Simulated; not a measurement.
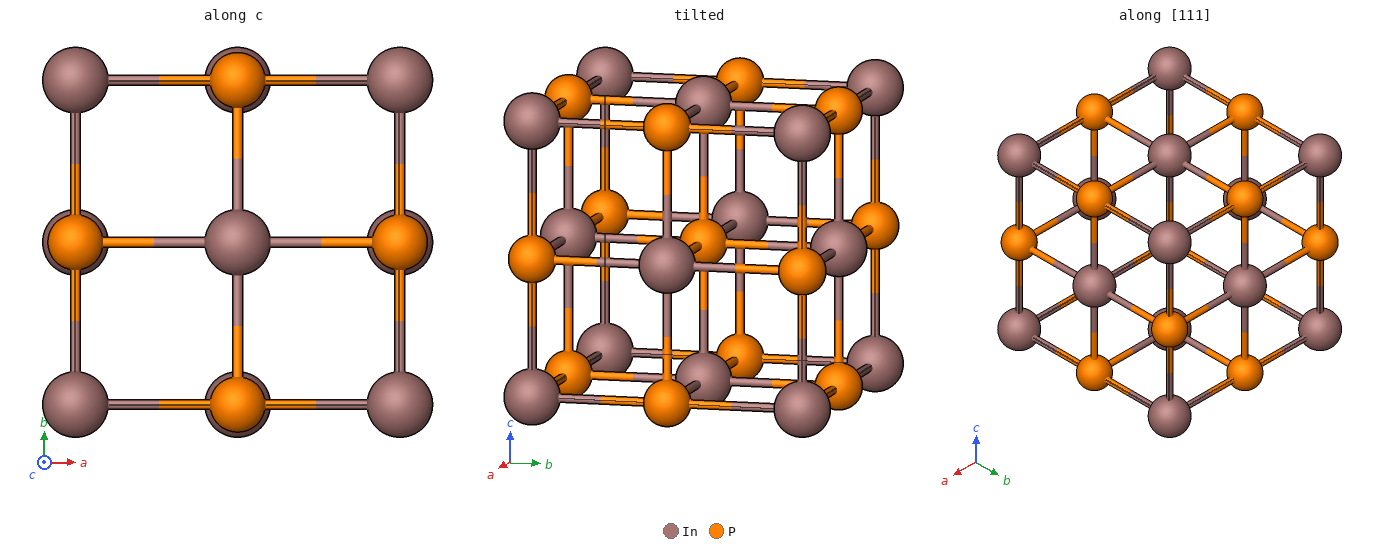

This ball-and-stick model is shown along the c axis, slightly off an axis and along [111]. The box is the conventional unit cell; atoms on or close to its faces, edges and corners are drawn wherever they repeat. Cell: a = 5.710 Å, b = 5.710 Å, c = 5.710 Å, α = 90.00°, β = 90.00°, γ = 90.00°.

Caption:

- Formula: InP.
- Its lattice is face-centred cubic, its space group Fm-3m (No. 225).
- Prototype: rock salt (NaCl type).
- It has 8 atoms to the cell (4 In, 4 P).
- Each In atom has six P in an octahedral arrangement at about 2.9 Å around it. Each P has six In in an octahedral arrangement at about 2.9 Å.
- The bonds build a three-dimensional framework.

The model was built from a structure as deposited in the Crystallography Open Database. Earlier steps of the study may have refined or changed the cell and positions. A calculation with the program used it as input.

At this level of theory the cell isn't at rest (stretched, at -7 GPa), so its distances can differ from those at equilibrium, the more so the softer the solid.

Timing: the run behind this (2 atoms in its input) took 17 s of wall time on one thread (processor not recorded). Launch command: `dft run input.yaml --threads 1 --pin off --max-ram 2048MiB --backend cpu --events-out ev --progress --plain --runs-dir out`. The program was a development build.
